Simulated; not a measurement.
## CuO: field-gradient calculation

- system: CuO (4 atoms in the cell)
- method: DFT, PBE, plane waves, PAW, spin-polarised

The structure derives from a Materials Project entry. Some settings of this run were made unusual or wrong on purpose.

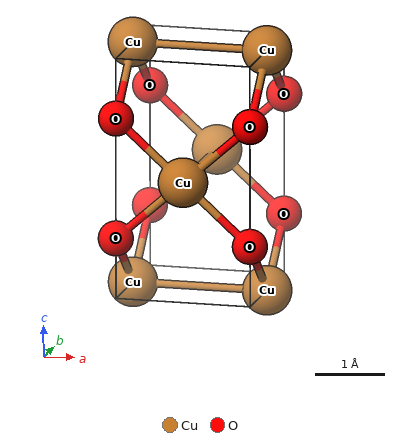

Figure 1. The structure (ball-and-stick view of the cell of the calculation, seen slightly off an axis). Near neighbours in the crystal (not all of them lie inside the picture): Cu has 4 Cu at 2.02 Å and 4 O at 1.35 to 1.36 Å; O has 4 Cu at 1.35 to 1.36 Å.

**Input file**
```yaml
crystal:
  lattice:
    - [1.43492841, -1.41558809, 0.0]
    - [1.43492841, 1.41558809, 0.0]
    - [-0.01719601, 0.0, 3.62343744]
  atoms:
    - { symbol: Cu, position: [0.5, 0.0, 0.5], spin: 1.0 }
    - { symbol: Cu, position: [0.0, 0.5, 0.0], spin: 1.0 }
    - { symbol: O, position: [0.998376095, 0.001623905, 0.25] }
    - { symbol: O, position: [0.001623905, 0.998376095, 0.75] }
magnetization:
  spin_polarized: true
kpoints:
  mp_grid: { grid: [9, 9, 5] }
scf:
  occupations: { method: fermi_dirac, width: 0.05 }
  max_iter: 100
hamiltonian:
  xc: pbe
  pseudopotentials: { kind: paw, frozen_core: stored }
output:
  forces: true
  stress: true
  populations: true
  efg: { quadrupole_moments_barn: { Cu: -0.22, O: -0.02558 } }
```

Hardware: 1 thread of Intel Xeon (Sapphire Rapids), 64 GiB of memory available, shared host.

Command:
```bash
dft run input.yaml --threads 1 --pin off --max-ram 3072MiB --backend cpu --events-out ev --progress --plain --runs-dir out
```

**Output**
```
Engine: dft, x86_64-unknown-linux-gnu
Pseudopotentials: kind: paw
Pseudopotential: Cu, paw, valence charge 19, recommended cutoff 420 eV (normal), Cu.paw
Pseudopotential: O, paw, valence charge 6, recommended cutoff 420 eV (normal), O.paw
Functional definition: PBE
  parameter kappa = 0.804
  parameter beta = 0.06672455060314922
  exchange = pbe_x(kappa = kappa, mu = beta*pi^2/3)
  correlation = pbe_c(beta = beta)
Crystal: 4 atoms, lattice volume = 14.720 Å³
Basis set: ecut = 420 eV, 297 PW (Γ), exchange–correlation on 30×30×50 points (8 copies of the dense FFT grid, shifted against one another)
Bands: 32, of which v1, the nominal top of the filled ones, is band 25 counted from 1 (24 counted from 0)
Symmetry: 4 space group operations
Space group: C2/c (ITA 15), of the structure as read, at distance tolerance 2.5e-5 Å
Magnetic group: BNS 15.85 (UNI 92), of the structure as read, at distance tolerance 2.5e-5 Å
k-points: 115 of 405
Non-local potential: Cu, projectors of the file, l = 0: 3, l = 1: 2, l = 2: 3, l = 3: 1
Non-local potential: O, projectors of the file, l = 0: 2, l = 1: 2, l = 2: 1
PAW form: soft (Blöchl's): semilocal exchange-correlation on the pseudo side does not see the compensation charge
PAW one-centre angular grid: Cu, 590 points (default); XC on 64 Gauss nodes
PAW one-centre angular grid: O, 110 points (default); XC on 64 Gauss nodes
Initial density: superposition of atomic densities (chi_scale 0.1, normalization cell, long waves kept (reshape's long-wave potential 0.00 eV rms))
Starting moments: Σ|m| = 2 μB on 2 of 4 sites
Initial wavefunctions: pseudopotential atomic-orbital guess
Functional: x = pbe(κ = 0.804, μ = 0.2195149727645171), c = pbe(β = 0.06672455060314922)
SCF iter   1: F=—  HF=-14319.452516 eV  |F-HF|=—  |Δ(HF+E_count)|=         —  Δρ=2.64e-1 (↑2.64e-1 ↓1.97e-1)  dr2=1.27e1  dr2_m=1.61e0  M=0.920 μB ∫|m|=0.950 μB  β_m=0.30  ethr=3.10e-3  ⟨swp⟩=6.8  Hψ=32313  notcnv=0  defer=34
preconditioner: auto → none  [metal: Δε(μ)=0.016 eV  Ē_g=27.095 eV  σ=0.050 eV  W_gap=0.08  n_scr=6 (ndim 8)  ℏωp=56.4 eV  f_vac=0.000  D(μ)=1.65/eV (n_scr^D=20)  sad-step TF]
SCF iter   2: F=—  HF=-14316.337635 eV  |F-HF|=—  |Δ(HF+E_count)|=    3.11e0  Δρ=1.77e-1 (↑1.77e-1 ↓1.30e-1)  dr2=5.19e0  dr2_m=1.01e0  M=0.829 μB ∫|m|=0.855 μB  β_m=0.30  ethr=3.10e-3  ⟨swp⟩=3.5  Hψ=15484  notcnv=0  defer=428
SCF iter   3: F=—  HF=-14314.543063 eV  |F-HF|=—  |Δ(HF+E_count)|=    1.79e0  Δρ=8.51e-2 (↑7.47e-2 ↓8.51e-2)  dr2=5.04e-2  dr2_m=8.00e-1  M=0.657 μB ∫|m|=0.676 μB  β_m=0.30  ethr=3.10e-3  ⟨swp⟩=4.9  Hψ=17692  notcnv=0  defer=430
SCF iter   4: F=—  HF=-14314.684931 eV  |F-HF|=—  |Δ(HF+E_count)|=   1.42e-1  Δρ=6.52e-2 (↑5.33e-2 ↓6.52e-2)  dr2=1.91e-2  dr2_m=4.58e-1  M=0.613 μB ∫|m|=0.632 μB  β_m=0.30  ethr=1.01e-4  ⟨swp⟩=3.0  Hψ=16172  notcnv=0  defer=422
SCF iter   5: F=—  HF=-14314.767314 eV  |F-HF|=—  |Δ(HF+E_count)|=   8.24e-2  Δρ=4.89e-2 (↑4.08e-2 ↓4.89e-2)  dr2=6.06e-3  dr2_m=2.70e-1  M=0.571 μB ∫|m|=0.589 μB  β_m=0.30  ethr=3.81e-5  ⟨swp⟩=2.6  Hψ=12878  notcnv=0  defer=422
SCF iter   6: F=—  HF=-14314.793251 eV  |F-HF|=—  |Δ(HF+E_count)|=   2.59e-2  Δρ=3.67e-2 (↑3.31e-2 ↓3.67e-2)  dr2=1.38e-3  dr2_m=1.64e-1  M=0.531 μB ∫|m|=0.547 μB  β_m=0.30  ethr=1.21e-5  ⟨swp⟩=2.3  Hψ=12211  notcnv=0  defer=422
SCF iter   7: F=—  HF=-14314.802196 eV  |F-HF|=—  |Δ(HF+E_count)|=   8.94e-3  Δρ=2.76e-2 (↑2.70e-2 ↓2.76e-2)  dr2=3.71e-5  dr2_m=1.00e-1  M=0.498 μB ∫|m|=0.513 μB  β_m=0.30  ethr=2.76e-6  ⟨swp⟩=2.5  Hψ=12488  notcnv=0  defer=422
Mixer restart at iter 7: flushing history
spin-set hold released at iteration 7 (site moments contracting): the magnetisation degrees of freedom join the quasi-Newton model from the next iteration; the mixer history was flushed
SCF iter   8: F=—  HF=-14314.807815 eV  |F-HF|=—  |Δ(HF+E_count)|=   5.62e-3  Δρ=2.22e-2 (↑2.15e-2 ↓2.22e-2)  dr2=4.07e-5  dr2_m=6.44e-2  M=0.465 μB ∫|m|=0.479 μB  β_m=0.53  ethr=7.42e-8  ⟨swp⟩=3.1  Hψ=15619  notcnv=0  defer=422
SCF iter   9: F=—  HF=-14314.820209 eV  |F-HF|=—  |Δ(HF+E_count)|=   1.24e-2  Δρ=7.48e-3 (↑7.48e-3 ↓7.30e-3)  dr2=1.25e-5  dr2_m=7.36e-3  M=0.318 μB ∫|m|=0.327 μB  β_m=0.82  ethr=7.42e-8  ⟨swp⟩=4.3  Hψ=21259  notcnv=0  defer=422
SCF iter  10: F=—  HF=-14314.825941 eV  |F-HF|=—  |Δ(HF+E_count)|=   5.73e-3  Δρ=3.78e-3 (↑2.76e-3 ↓3.78e-3)  dr2=5.74e-4  dr2_m=1.20e-3  M=0.165 μB ∫|m|=0.169 μB  β_m=0.91  ethr=2.50e-8  ⟨swp⟩=4.5  Hψ=23614  notcnv=0  defer=422
SCF iter  11: F=—  HF=-14314.830403 eV  |F-HF|=—  |Δ(HF+E_count)|=   4.46e-3  Δρ=5.65e-3 (↑5.65e-3 ↓4.77e-3)  dr2=7.51e-3  dr2_m=1.90e-4  M=0.070 μB ∫|m|=0.072 μB  β_m=0.62  ethr=2.50e-8  ⟨swp⟩=5.5  Hψ=28273  notcnv=0  defer=423  recentre
SCF iter  12: F=—  HF=-14314.827418 eV  |F-HF|=—  |Δ(HF+E_count)|=   2.98e-3  Δρ=7.35e-4 (↑7.35e-4 ↓5.82e-4)  dr2=1.19e-5  dr2_m=4.85e-5  M=0.017 μB ∫|m|=0.017 μB  β_m=0.81  ethr=2.50e-8  ⟨swp⟩=5.2  Hψ=26226  notcnv=0  defer=422
SCF iter  13: F=—  HF=-14314.827463 eV  |F-HF|=—  |Δ(HF+E_count)|=   4.53e-5  Δρ=2.70e-4 (↑2.70e-4 ↓1.70e-4)  dr2=3.11e-6  dr2_m=5.26e-6  M=-0.009 μB ∫|m|=0.009 μB  β_m=0.78  ethr=2.38e-8  ⟨swp⟩=3.1  Hψ=15226  notcnv=0  defer=421
SCF iter  14: F=—  HF=-14314.827466 eV  |F-HF|=—  |Δ(HF+E_count)|=   2.69e-6  Δρ=9.04e-5 (↑9.04e-5 ↓4.41e-5)  dr2=2.49e-7  dr2_m=5.55e-7  M=-0.003 μB ∫|m|=0.003 μB  β_m=0.84  ethr=6.22e-9  ⟨swp⟩=2.4  Hψ=11871  notcnv=0  defer=421
SCF iter  15: F=—  HF=-14314.827466 eV  |F-HF|=—  |Δ(HF+E_count)|=   3.19e-7  Δρ=1.83e-5 (↑1.83e-5 ↓1.45e-5)  dr2=3.34e-8  dr2_m=2.21e-8  M=-0.001 μB ∫|m|=0.001 μB  β_m=0.75  ethr=2.00e-10  ⟨swp⟩=14.4  Hψ=49082  notcnv=0
SCF iter  16: F=—  HF=-14314.827466 eV  |F-HF|=—  |Δ(HF+E_count)|=   5.39e-9  Δρ=2.91e-6 (↑2.91e-6 ↓1.46e-6)  dr2=3.42e-10  dr2_m=5.12e-10  M=-0.000 μB ∫|m|=0.000 μB  β_m=0.78  ethr=6.68e-11  ⟨swp⟩=5.5  Hψ=30379  notcnv=0
SCF iter  17: F=-14314.827466 eV  HF=-14314.827466 eV  |F-HF|=3.64e-12  |Δ(HF+E_count)|=  4.87e-10  Δρ=2.36e-7 (↑2.22e-7 ↓2.36e-7)  dr2=3.01e-12  dr2_m=5.30e-12  M=-0.000 μB ∫|m|=0.000 μB  ethr=1.00e-12  ⟨swp⟩=3.7  Hψ=20565  notcnv=0
SCF 1 converged in 17 iterations: F = -14314.827466 eV  dr2 = 3.01e-12
  greatest PAW one-centre occupation: 1.010 electrons in one spin orbital (limit 2), on the Cu atom at site 1 (counted from 0), in its partial waves of l = 1
```

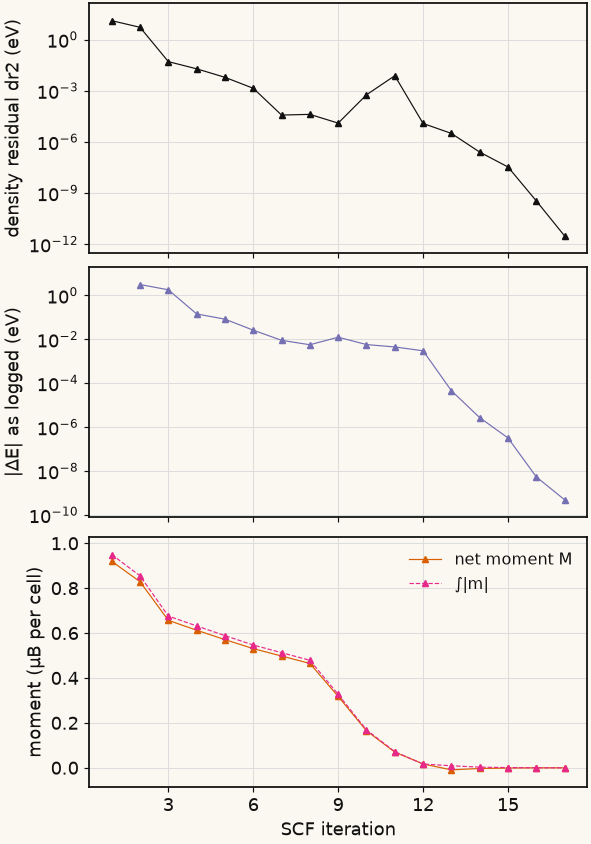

Figure 2. Convergence of the self-consistent field: density residual dr2, size of the energy change and magnetic moment against the SCF iteration. The residual falls unevenly and jumps up by a factor of two or more 2 times on the way down. The net moment goes from 0.9 to 0.0 μB per cell, and ∫|m| falls to zero.

```
WARN: the starting moments were not kept: the SCF closed with an absolute magnetisation of 1.1e-5 μB, where they sum to 2 μB in size (2 sites). That is at most 0.1 of that sum. Measured as dr2_m measures the in/out step, that magnetisation stands 1.0e-10 eV from none, at or under the dr2_threshold of 1.0e-7 eV: it is no larger than a step whose dr2_m would equal this threshold. The system may hold no moment; this SCF shows only that its start led to no more than that. To try another start: raise the starting moments (crystal.atoms[].spin, magnetization.per_species, magnetization.initial_magnetization, or on a non-collinear deck that types none of these the spinor_matrix: blocks that start its atoms; where the total moment is fixed, keep their sum and leave initial_magnetization as it is; typed ones take the place of any that the run laid by itself, positive ones on a crystal's lanthanoids without a Hubbard term where scf.initial_density.shell_occupations: [] is typed) or, if the notice of its spin-set hold's release reads "site moments contracting" or "site moments show no strong build", lengthen the hold (scf.mixing.spin_hold: { on: { confirm: 4 } }). Each may lead to a state that holds a moment. A second SCF, from the converged charge density, with the starting moments and any scf.initial_density.shell_occupations laid on it anew, would have followed, and was not run: the deck does not ask for one (magnetization.retry_lost_moments is false, the default). To let it run, set magnetization.retry_lost_moments: true and run the deck again, where that key's refused combinations let it; where memory then withholds it, that run's warning says so.
SCF converged after 17 iterations
Magnetization: -0.0000 μB (25.0000 up, 25.0000 down)
Absolute magnetization: 0.0000 μB (∫|ρ↑−ρ↓|, with the PAW one-centre terms)
Spin contamination: 0.0000 ħ² per cell (⟨S²⟩ above its minimum at these occupations)
Per-site moments (μB) at R_I (Å): [(-3.0690006593288403e-6, 0.5589350040943547), (-3.069000659335744e-6, 0.5589350040943547), (-1.5848791510586042e-6, 0.5589350040943547), (-1.5848791510379286e-6, 0.5589350040943547)]
Free energy (F): -14314.827466 eV
Harris-Foulkes:  -14314.827466 eV  (|F-HF|=3.64e-12)
Internal energy: -14314.809250 eV  (E = F + TS)
E sigma→0 (E₀):  -14314.818358 eV
Entropy (-TS):   -0.018216 eV (-4.554 meV/atom)
Fermi energy:    47.600686 eV
--- Per-component energies (eV) ---
  E_band       = 418.352101
  E_kinetic    = 1076.532141
  E_local      = -5805.579518  (includes V_loc(G=0)·N_el)
  E_nonlocal   = 1001.710672
  E_hartree    = 2817.141414
  E_xc         = -354.775967
  E_vxc        = -458.226137  (∫ρ·V_xc dr)
  E_paw        = -3684.561253  (= ΣΔE_a)
  E_vpaw       = -1030.374855  (= ΣTr[D̂ρ^β])
  E_aug_tail   = 0.006875  (compensation charges beyond the density's cutoff)
  E_ewald      = -9365.283613
  E_smearing   = -0.018216  (= −TS)
  E_closure    = -0.000000  (closes the sum)
  Σ components = -14314.827466   (vs F -14314.827466, Δ=0.00e0)
--- Forces (eV/Å), atoms counted from 1 ---
  atom   1  Cu     0.00000000     0.00000000     0.00000000
  atom   2  Cu     0.00000000     0.00000000     0.00000000
  atom   3  O      0.00000000     0.40768430     0.00000000
  atom   4  O     -0.00000000    -0.40768430    -0.00000000
  max |Σ_I F_I| component: 6.31e-30 eV/Å
--- Stress (GPa, compression-positive) ---
     1723.310301       0.000000      -9.258420
        0.000000    1692.559248      -0.000000
       -9.258419      -0.000000    2372.583259
  P = ⅓ Tr σ = 1929.4843 GPa (19294.843 kbar)
--- PAW observables at the nuclei: V_zz in 10²¹ V/m², potentials from the cell's mean, atoms counted from 1 ---
  atom   1  Cu V_zz =   +48.597641   η = 0.1366   by run symmetry: allowed   C_q = -258.5189 MHz
            electrostatic potential = -3788.641505 V   contact ρ = 147614.930793 e/Å³   contact ρ_s (e/Å³): all electrons +0.000011, valence -0.000000
  atom   2  Cu V_zz =   +48.597641   η = 0.1366   by run symmetry: allowed   C_q = -258.5189 MHz
            electrostatic potential = -3788.641505 V   contact ρ = 147614.930793 e/Å³   contact ρ_s (e/Å³): all electrons +0.000011, valence -0.000000
  atom   3  O  V_zz =    +2.074238   η = 0.1484   by run symmetry: allowed   C_q = -1.2830 MHz
            electrostatic potential = -657.650377 V   contact ρ = 2160.618381 e/Å³   contact ρ_s (e/Å³): all electrons -0.000034, valence -0.000036
  atom   4  O  V_zz =    +2.074238   η = 0.1484   by run symmetry: allowed   C_q = -1.2830 MHz
            electrostatic potential = -657.650377 V   contact ρ = 2160.618381 e/Å³   contact ρ_s (e/Å³): all electrons -0.000034, valence -0.000036
--- Band table (eV; the first three rows and the last of 230) ---
  k-point 0 ↑: bands = ["-74.0939", "-73.9659", "-32.3644", "-31.8485", "-31.8406", "-31.5987", "-30.5765", "-30.5750", "10.1970", "17.8799", "20.6099", "27.0513", "27.1315", "29.7495", "31.5203", "33.5102", "35.3241", "35.4032", "37.2113", "37.2639", "37.3224", "37.4932", "37.8707", "40.3960", "49.1061", "49.2352", "53.4113", "55.6025", "60.8214", "65.3182", "68.7467", "68.7538"]
  k-point 1 ↑: bands = ["-74.0816", "-73.9781", "-32.2934", "-31.8456", "-31.8392", "-31.6741", "-30.5786", "-30.5774", "10.6343", "16.1543", "22.4707", "27.2158", "27.2832", "29.5293", "31.5354", "32.3738", "33.9314", "33.9726", "37.3724", "37.8168", "38.2796", "39.0247", "39.1079", "40.1379", "48.2217", "48.3461", "54.1854", "55.8084", "61.0290", "64.9790", "68.5264", "68.6839"]
  k-point 2 ↑: bands = ["-74.0496", "-74.0102", "-32.1056", "-31.8691", "-31.8402", "-31.8378", "-30.5821", "-30.5816", "11.8925", "13.8195", "25.2642", "27.5373", "27.5651", "27.9620", "31.4739", "31.4929", "32.6734", "32.6834", "37.5081", "37.6779", "39.1631", "39.6713", "41.3948", "41.4616", "46.3913", "46.4718", "55.5801", "56.0862", "61.9469", "63.7178", "67.9348", "68.0389"]
  k-point 114 ↓: bands = ["-73.7703", "-73.7703", "-32.8851", "-32.7967", "-31.7303", "-31.7297", "-31.2106", "-31.1559", "16.2809", "17.3570", "24.7163", "24.7501", "27.5617", "27.7714", "29.2133", "29.8649", "32.6513", "34.0563", "38.0533", "38.2287", "39.3431", "39.3886", "41.9786", "42.3253", "46.9871", "47.9768", "48.9902", "49.7968", "60.8140", "60.8184", "67.0242", "71.3631"]
--- Löwdin populations: 4 sites ---
  site symbol       q [e]    m [muB]
     0     Cu     17.7757    -0.0000
     1     Cu     17.7757    -0.0000
     2      O      7.0247    -0.0000
     3      O      7.0247    -0.0000
  spilling = 0.007983 (of n_electrons = 50.000000)
```

**File populations.tsv**
```
# site	symbol	l	j	q_up	q_dn
# orbitals = lowdin
# n_electrons = 50.000000
# spilling = 0.007983
0	Cu	0_3S	-	0.983085	0.983085
0	Cu	0_4S	-	0.278019	0.278019
0	Cu	1_3P	-	2.996898	2.996898
0	Cu	2_3D	-	4.629832	4.629835
1	Cu	0_3S	-	0.983085	0.983085
1	Cu	0_4S	-	0.278019	0.278019
1	Cu	1_3P	-	2.996898	2.996898
1	Cu	2_3D	-	4.629832	4.629835
2	O	0_2S	-	0.839668	0.839668
2	O	1_2P	-	2.672704	2.672706
3	O	0_2S	-	0.839668	0.839668
3	O	1_2P	-	2.672704	2.672706
```

**Outcome**

```csv
quantity,value
outcome,converged
space group (tolerance 0.01 Å),C2/c (15)
electrons treated,50
free energy,−14314.8275 eV
Fermi energy,47.601 eV
net moment of the cell,0.00 μB
integrated absolute moment,0.00 μB
pressure,1929.48 GPa
field gradient V_zz (10²¹ V/m²),"Cu 48.60, Cu 48.60, O 2.07, O 2.07"
"largest force (length of the vector), held atoms and coordinates included",0.408 eV/Å
wall time,13 s
peak memory,0.46 GiB
```

**What went wrong**

This input holds a deliberate fault: a lattice far too small (`crystal.lattice`). The atoms are squeezed together and the pressure is enormous. The run converged all the same; its numbers are those of the faulty input and shouldn't be used. Warnings of the run: some starting moments were not kept.
